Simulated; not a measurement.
# Elastic response of Pnnm (COD entry) AlH3, size series (96 atoms)

How stiff is Pnnm (COD entry) AlH3, size series (96 atoms), and how do its levels respond to strain?

Program: an electronic-structure code. Level of theory: Kohn-Sham DFT, PBE, PAW (set soft_2), plane waves. Results are calculated unless marked as measured.

### Step 1. The starting structure

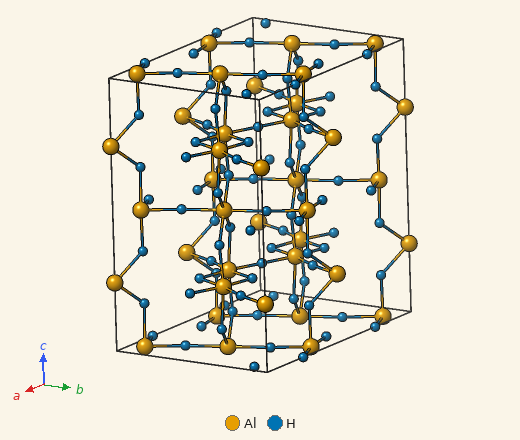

The starting structure, seen slightly off an axis (aluminium orange, hydrogen blue). Bonds to atoms that aren't drawn are left out. Some periodic images of atoms are drawn too.

The cell holds 96 atoms: 24 Al and 72 H. Cell: a = 10.761 Å, b = 7.356 Å, c = 11.550 Å, α = 90.0°, β = 90.0°, γ = 90.0°. It derives from AlH3 (Pnnm, COD entry), repeated 2×1×2. Pnnm (COD entry) AlH3 (cell 5.381, 7.356, 5.775, 90, 90, 90), 2 x 1 x 2 conventional cells; ideal positions.

What the set-up can't give: The Brillouin zone is sampled at Γ only.

### Step 2. Single point at the start

The forces at the start show how far the geometry lies from a minimum of this functional.

input.yaml

```yaml
crystal:
  lattice:
    - [10.7612, 0.0, 0.0]
    - [0.0, 7.3555, 0.0]
    - [0.0, 0.0, 11.5502]
  atoms:
    - { symbol: Al, position: [0.0, 0.0, 0.25] }
    - { symbol: Al, position: [0.25, 0.5, 0.0] }
    - { symbol: Al, position: [0.39371, 0.08486, 0.0] }
    - { symbol: Al, position: [0.10629, 0.91514, 0.0] }
    - { symbol: Al, position: [0.35629, 0.58486, 0.25] }
    - { symbol: Al, position: [0.14371, 0.41514, 0.25] }
    - { symbol: H, position: [0.0, 0.5, 0.25] }
    - { symbol: H, position: [0.25, 0.0, 0.0] }
    - { symbol: H, position: [0.3811, 0.0777, 0.1544] }
    - { symbol: H, position: [0.1189, 0.9223, 0.1544] }
    - { symbol: H, position: [0.3689, 0.5777, 0.0956] }
    - { symbol: H, position: [0.1311, 0.4223, 0.0956] }
    - { symbol: H, position: [0.1189, 0.9223, 0.3456] }
    - { symbol: H, position: [0.3811, 0.0777, 0.3456] }
    - { symbol: H, position: [0.1311, 0.4223, 0.4044] }
    - { symbol: H, position: [0.3689, 0.5777, 0.4044] }
    - { symbol: H, position: [0.0468, 0.1302, 0.0] }
    - { symbol: H, position: [0.4532, 0.8698, 0.0] }
    - { symbol: H, position: [0.2032, 0.6302, 0.25] }
    - { symbol: H, position: [0.2968, 0.3698, 0.25] }
    - { symbol: H, position: [0.3125, 0.2775, 0.0] }
    - { symbol: H, position: [0.1875, 0.7225, 0.0] }
    - { symbol: H, position: [0.4375, 0.7775, 0.25] }
    - { symbol: H, position: [0.0625, 0.2225, 0.25] }
    - { symbol: Al, position: [0.0, 0.0, 0.75] }
    - { symbol: Al, position: [0.25, 0.5, 0.5] }
    - { symbol: Al, position: [0.39371, 0.08486, 0.5] }
    - { symbol: Al, position: [0.10629, 0.91514, 0.5] }
    - { symbol: Al, position: [0.35629, 0.58486, 0.75] }
    - { symbol: Al, position: [0.14371, 0.41514, 0.75] }
    - { symbol: H, position: [0.0, 0.5, 0.75] }
    - { symbol: H, position: [0.25, 0.0, 0.5] }
    - { symbol: H, position: [0.3811, 0.0777, 0.6544] }
    - { symbol: H, position: [0.1189, 0.9223, 0.6544] }
    - { symbol: H, position: [0.3689, 0.5777, 0.5956] }
    - { symbol: H, position: [0.1311, 0.4223, 0.5956] }
    - { symbol: H, position: [0.1189, 0.9223, 0.8456] }
    - { symbol: H, position: [0.3811, 0.0777, 0.8456] }
    - { symbol: H, position: [0.1311, 0.4223, 0.9044] }
    - { symbol: H, position: [0.3689, 0.5777, 0.9044] }
    - { symbol: H, position: [0.0468, 0.1302, 0.5] }
    - { symbol: H, position: [0.4532, 0.8698, 0.5] }
    - { symbol: H, position: [0.2032, 0.6302, 0.75] }
    - { symbol: H, position: [0.2968, 0.3698, 0.75] }
    - { symbol: H, position: [0.3125, 0.2775, 0.5] }
    - { symbol: H, position: [0.1875, 0.7225, 0.5] }
    - { symbol: H, position: [0.4375, 0.7775, 0.75] }
    - { symbol: H, position: [0.0625, 0.2225, 0.75] }
    - { symbol: Al, position: [0.5, 0.0, 0.25] }
    - { symbol: Al, position: [0.75, 0.5, 0.0] }
    - { symbol: Al, position: [0.89371, 0.08486, 0.0] }
    - { symbol: Al, position: [0.60629, 0.91514, 0.0] }
    - { symbol: Al, position: [0.85629, 0.58486, 0.25] }
    - { symbol: Al, position: [0.64371, 0.41514, 0.25] }
    - { symbol: H, position: [0.5, 0.5, 0.25] }
    - { symbol: H, position: [0.75, 0.0, 0.0] }
    - { symbol: H, position: [0.8811, 0.0777, 0.1544] }
    - { symbol: H, position: [0.6189, 0.9223, 0.1544] }
    - { symbol: H, position: [0.8689, 0.5777, 0.0956] }
    - { symbol: H, position: [0.6311, 0.4223, 0.0956] }
    - { symbol: H, position: [0.6189, 0.9223, 0.3456] }
    - { symbol: H, position: [0.8811, 0.0777, 0.3456] }
    - { symbol: H, position: [0.6311, 0.4223, 0.4044] }
    - { symbol: H, position: [0.8689, 0.5777, 0.4044] }
    - { symbol: H, position: [0.5468, 0.1302, 0.0] }
    - { symbol: H, position: [0.9532, 0.8698, 0.0] }
    - { symbol: H, position: [0.7032, 0.6302, 0.25] }
    - { symbol: H, position: [0.7968, 0.3698, 0.25] }
    - { symbol: H, position: [0.8125, 0.2775, 0.0] }
    - { symbol: H, position: [0.6875, 0.7225, 0.0] }
    - { symbol: H, position: [0.9375, 0.7775, 0.25] }
    - { symbol: H, position: [0.5625, 0.2225, 0.25] }
    - { symbol: Al, position: [0.5, 0.0, 0.75] }
    - { symbol: Al, position: [0.75, 0.5, 0.5] }
    - { symbol: Al, position: [0.89371, 0.08486, 0.5] }
    - { symbol: Al, position: [0.60629, 0.91514, 0.5] }
    - { symbol: Al, position: [0.85629, 0.58486, 0.75] }
    - { symbol: Al, position: [0.64371, 0.41514, 0.75] }
    [... 12 atom lines left out ...]
    - { symbol: H, position: [0.7032, 0.6302, 0.75] }
    - { symbol: H, position: [0.7968, 0.3698, 0.75] }
    - { symbol: H, position: [0.8125, 0.2775, 0.5] }
    - { symbol: H, position: [0.6875, 0.7225, 0.5] }
    - { symbol: H, position: [0.9375, 0.7775, 0.75] }
    - { symbol: H, position: [0.5625, 0.2225, 0.75] }
kpoints:
  mp_grid: { grid: [1, 1, 1] }
hamiltonian:
  xc: pbe
scf:
  occupations: { method: fixed }
output:
  forces: true
```

Started as:

```sh
$ dft run input.yaml --threads 4 --pin off --max-ram 8192MiB --backend cpu --events-out ev --progress --plain --runs-dir out
```

Numbers of over 12 decimals in the logs are rounded to 6 here.

What it wrote:

```text
[...]
Pseudopotentials: kind: paw
Pseudopotential: Al, paw, valence charge 3, recommended cutoff 420 eV (normal), Al.paw
Pseudopotential: H, paw, valence charge 1, recommended cutoff 420 eV (normal), H.paw
[... 5 lines on functional and potentials left out ...]
Crystal: 96 atoms, lattice volume = 914.245 Å³
Basis set: ecut = 420 eV, 17841 PW (Γ), exchange–correlation on 144×100×160 points (8 copies of the dense FFT grid, shifted against one another)
Bands: 168, of which v1, the nominal top of the filled ones, is band 72 counted from 1 (71 counted from 0)
Symmetry: 32 space group operations
Space group: Pnnm (ITA 58), of the structure as read, at distance tolerance 9.7e-5 Å
k-points: 1
[... 5 lines on functional and potentials left out ...]
Initial density: superposition of atomic densities (neutral atoms: chi_scale 0, normalization atom), corrected by the library's trained network
Initial wavefunctions: pseudopotential atomic-orbital guess
[...]
SCF iter   1: F=—  HF=-14038.136673 eV  |F-HF|=—  |Δ(HF+E_count)|=         —  Δρ=3.85e-3  dr2=2.28e-1  ethr=1.77e-3  ⟨swp⟩=5.0  Hψ=553  notcnv=0  defer=90
preconditioner: auto → Resta (q_TF=auto, 2.005 Å⁻¹)  ε∞=2.7  [insulator: Δε(μ)=3.287 eV  Ē_g=11.189 eV  n_scr=120 (ndim 8)  ℏωp=14.7 eV  f_vac=0.000  ε∞_Penn≈2.7]
SCF iter   2: F=—  HF=-14038.075983 eV  |F-HF|=—  |Δ(HF+E_count)|=   6.07e-2  Δρ=1.59e-3  dr2=3.78e-2  ethr=1.58e-4  ⟨swp⟩=2.0  Hψ=179  notcnv=0  defer=93
SCF iter   3: F=—  HF=-14038.069868 eV  |F-HF|=—  |Δ(HF+E_count)|=   6.12e-3  Δρ=4.19e-4  dr2=1.50e-3  ethr=2.63e-5  ⟨swp⟩=3.0  Hψ=139  notcnv=0  defer=13
automatic band count: iteration 3 solves 88 bands in place of 168: the levels show a gap, and the empty bands left out lie too high to hold charge; the band table lists the bands solved (type scf.n_extra_bands for more)
SCF iter   4: F=—  HF=-14038.070774 eV  |F-HF|=—  |Δ(HF+E_count)|=   9.06e-4  Δρ=6.26e-5  dr2=5.06e-5  ethr=1.04e-6  ⟨swp⟩=2.0  Hψ=146  notcnv=0  defer=13
SCF iter   5: F=—  HF=-14038.071162 eV  |F-HF|=—  |Δ(HF+E_count)|=   3.87e-4  Δρ=1.54e-5  dr2=2.95e-6  ethr=3.51e-8  ⟨swp⟩=2.0  Hψ=151  notcnv=0  defer=9
SCF iter   6: F=—  HF=-14038.071167 eV  |F-HF|=—  |Δ(HF+E_count)|=   5.52e-6  Δρ=3.19e-6  dr2=1.24e-7  ethr=2.05e-9  ⟨swp⟩=2.0  Hψ=147  notcnv=0  defer=9
SCF iter   7: F=-14038.071167 eV  HF=-14038.071167 eV  |F-HF|=3.31e-9  |Δ(HF+E_count)|=   2.33e-7  Δρ=5.67e-7  dr2=3.00e-9  ethr=6.94e-11  ⟨swp⟩=4.0  Hψ=296  notcnv=0
SCF 1 converged in 7 iterations: F = -14038.071167 eV  dr2 = 3.00e-9
[...]
SCF converged after 7 iterations
Free energy (F): -14038.071167 eV
Harris-Foulkes:  -14038.071167 eV  (|F-HF|=3.31e-9)
Internal energy: -14038.071167 eV  (E = F + TS)
E sigma→0 (E₀):  -14038.071167 eV
Fermi energy:    0.772886 eV
--- Per-component energies (eV) ---
[...]
Σ components = -14038.071167   (vs F -14038.071167, Δ=0.00e0)
--- Forces (eV/Å), atoms counted from 1 ---
  atom   1  Al    -0.00000000    -0.00000000    -0.00000000
  atom   2  Al    -0.00000000     0.00000000     0.00000000
  atom   3  Al    -0.57725439    -0.03748197     0.00000000
  atom   4  Al     0.57725439     0.03748197    -0.00000000
[...]
atom  96  H      0.13373108    -0.78280918     0.00000000
  max |Σ_I F_I| component: 1.17e-15 eV/Å
```

It took 1.6 s on 4 threads of AMD EPYC 9R45, shared host; peak memory 0.8 GiB.

In the SCF lines HF is the Harris–Foulkes energy and dr2 the Hartree energy of the density residual, in eV; the loop may stop once dr2 is under the threshold and the program's other checks hold. Hψ counts applications of the Hamiltonian.

The r.m.s. force at the start is 0.37 eV/Å.

### Step 3. Cell and atoms relaxed

Cell and atoms are freed together, to release stress as well as forces.

input.yaml

```yaml
crystal:
  lattice:
    - [10.7612, 0.0, 0.0]
    - [0.0, 7.3555, 0.0]
    - [0.0, 0.0, 11.5502]
  atoms:
    [... the 96 atom lines of step 2 ...]
kpoints:
  mp_grid: { grid: [1, 1, 1] }
hamiltonian:
  xc: pbe
scf:
  occupations: { method: fixed }
output:
  forces: true
relax:
  f_tol: 0.05
  max_steps: 150
  cell: {}
```

What it wrote:

```text
[...]
Crystal: 96 atoms, lattice volume = 914.245 Å³
Basis set: ecut = 420 eV, 17841 PW (Γ), exchange–correlation on 144×100×160 points (8 copies of the dense FFT grid, shifted against one another)
Bands: 168, of which v1, the nominal top of the filled ones, is band 72 counted from 1 (71 counted from 0)
Symmetry: 32 space group operations
[...]
k-points: 1
[...]
SCF iter   1: F=—  HF=-14038.136673 eV  |F-HF|=—  |Δ(HF+E_count)|=         —  Δρ=3.85e-3  dr2=2.28e-1  ethr=1.77e-3  ⟨swp⟩=5.0  Hψ=553  notcnv=0  defer=90
[...]
SCF iter   7: F=-14038.071167 eV  HF=-14038.071167 eV  |F-HF|=3.31e-9  |Δ(HF+E_count)|=   2.33e-7  Δρ=5.67e-7  dr2=2.99e-9  ethr=6.94e-11  ⟨swp⟩=4.0  Hψ=296  notcnv=0
SCF 1 converged in 7 iterations: F = -14038.071167 eV  dr2 = 2.99e-9
[...]
relax step   1: F+E_penalty+E_count = -14038.07116742 eV  Δ(F+E_penalty+E_count) = +0.000e0 eV  max|allowed force component| = 7.828e-1 eV/Å  Δτ_max = 0.0000 Å  P = +0.257 GPa  Ω = 914.245 Å³  (7 SCF iters, dr2 threshold 1.00e-7 eV, accepted)
[...]
relax step   2: F+E_penalty+E_count = -14041.30511587 eV  Δ(F+E_penalty+E_count) = -3.234e0 eV  max|allowed force component| = 1.481e-1 eV/Å  Δτ_max = 0.1959 Å  P = -0.294 GPa  Ω = 955.230 Å³  energy of the carried Pulay correction = -4.785e-2 eV  (6 SCF iters, dr2 threshold 9.60e-6 eV, accepted)
[...]
relax step   3: F+E_penalty+E_count = -14041.80830187 eV  Δ(F+E_penalty+E_count) = -5.032e-1 eV  max|allowed force component| = 3.791e-1 eV/Å  Δτ_max = 0.2000 Å  P = -0.198 GPa  Ω = 939.772 Å³  energy of the carried Pulay correction = -3.005e-2 eV  (6 SCF iters, dr2 threshold 9.60e-6 eV, accepted)
[...]
relax step   4: F+E_penalty+E_count = -14041.93927399 eV  Δ(F+E_penalty+E_count) = -1.310e-1 eV  max|allowed force component| = 9.357e-2 eV/Å  Δτ_max = 0.0302 Å  P = -0.078 GPa  Ω = 939.834 Å³  energy of the carried Pulay correction = -3.012e-2 eV  (5 SCF iters, dr2 threshold 8.98e-6 eV, accepted)
[...]
relax step   5: F+E_penalty+E_count = -14041.94916983 eV  Δ(F+E_penalty+E_count) = -9.896e-3 eV  max|allowed force component| = 7.059e-3 eV/Å  Δτ_max = 0.0047 Å  P = +0.032 GPa  Ω = 937.181 Å³  energy of the carried Pulay correction = -2.704e-2 eV  (5 SCF iters, dr2 threshold 5.47e-7 eV, accepted)
relax step   6: F+E_penalty+E_count = -14041.98465421 eV  Δ(F+E_penalty+E_count) = -3.548e-2 eV  max|allowed force component| = 6.965e-3 eV/Å  Δτ_max = 0.0000 Å  P = +0.066 GPa  Ω = 937.181 Å³  stress off target by 1.10e-1 GPa  SCF on the basis re-selected at this cell (its energy is not comparable with the rows above)  (5 SCF iters)
[...]
relax step   7: F+E_penalty+E_count = -14041.98392359 eV  Δ(F+E_penalty+E_count) = +7.306e-4 eV  max|allowed force component| = 5.092e-3 eV/Å  Δτ_max = 0.0022 Å  P = -0.009 GPa  Ω = 938.380 Å³  energy of the carried Pulay correction = -1.426e-3 eV  (6 SCF iters, dr2 threshold 3.02e-8 eV, accepted)
[...]
relax step   8: F+E_penalty+E_count = -14041.98606913 eV  Δ(F+E_penalty+E_count) = -2.146e-3 eV  max|allowed force component| = 5.054e-3 eV/Å  Δτ_max = 0.0000 Å  P = -0.009 GPa  Ω = 938.380 Å³  stress off target by 1.70e-2 GPa  SCF on the basis re-selected at this cell (its energy is not comparable with the rows above)  (4 SCF iters)
[...]
SCF converged after 4 iterations
Free energy (F): -14041.986069 eV
[...]
Internal energy: -14041.986069 eV  (E = F + TS)
E sigma→0 (E₀):  -14041.986069 eV
Fermi energy:    0.498147 eV
[...]
--- Forces (eV/Å), atoms counted from 1 ---
  atom   1  Al     0.00000000     0.00000000     0.00000000
  atom   2  Al     0.00000000    -0.00000000    -0.00000000
  atom   3  Al    -0.00505359     0.00062726     0.00000000
  atom   4  Al     0.00505359    -0.00062726    -0.00000000
  atom   5  Al     0.00505359     0.00062726     0.00000000
  atom   6  Al    -0.00505359    -0.00062726    -0.00000000
  atom   7  H     -0.00000000    -0.00000000     0.00000000
  atom   8  H     -0.00000000    -0.00000000     0.00000000
  atom   9  H     -0.00028791     0.00149530    -0.00145634
  atom  10  H      0.00028791    -0.00149530    -0.00145634
  atom  11  H      0.00028791     0.00149530     0.00145634
  atom  12  H     -0.00028791    -0.00149530     0.00145634
  atom  13  H      0.00028791    -0.00149530     0.00145634
  atom  14  H     -0.00028791     0.00149530     0.00145634
[...]
atom  95  H     -0.00110746    -0.00169018    -0.00000000
  atom  96  H      0.00110746     0.00169018     0.00000000
  max |Σ_I F_I| component: 1.26e-17 eV/Å
--- Stress (GPa, compression-positive) ---
       -0.008686       0.000000       0.000000
        0.000000      -0.016994      -0.000000
        0.000000      -0.000000       0.000179
  P = ⅓ Tr σ = -0.0085 GPa (-0.085 kbar)
--- Relaxed structure (6 steps of the walk, 6 accepted, 2 SCFs on fresh bases) ---
  F+E_penalty+E_count = -14041.98606913 eV   max|allowed force component| = 5.054e-3 eV/Å   (the final SCF, on the basis selected at the relaxed cell)
  cell:  # Å, volume = 938.3798 Å³
    - [10.994015, 0, 0]
    - [0, 7.279936, 0]
    - [0, 0, 11.724512]
  atoms:
    - { symbol: Al, position: [-1.087271721066368e-19, 0, 0.250000] }
    - { symbol: Al, position: [0.25, 0.5, 0] }
    - { symbol: Al, position: [0.395187, 0.085228, 0] }
    - { symbol: Al, position: [0.104813, 0.914772, 0] }
[...]
- { symbol: H, position: [0.591028, 0.196052, 0.750000] }
```

Run time: 7.7 s. Hardware: 4 threads; peak memory 0.84 GiB.

The relaxation converged after 6 steps, with a largest force component of 0.0051 eV/Å.

(Part 1 of 3 ends here.)

[Logs are printed without paths, hosts, clocks, repeated set-up lines and the standing remarks that a program may print on its own settings, such as how far it seeks lower states.]

[Hosts, paths, dates, database ids (printed as entryN), source tags and the programs' standing remarks are cut or masked in the printed files.]
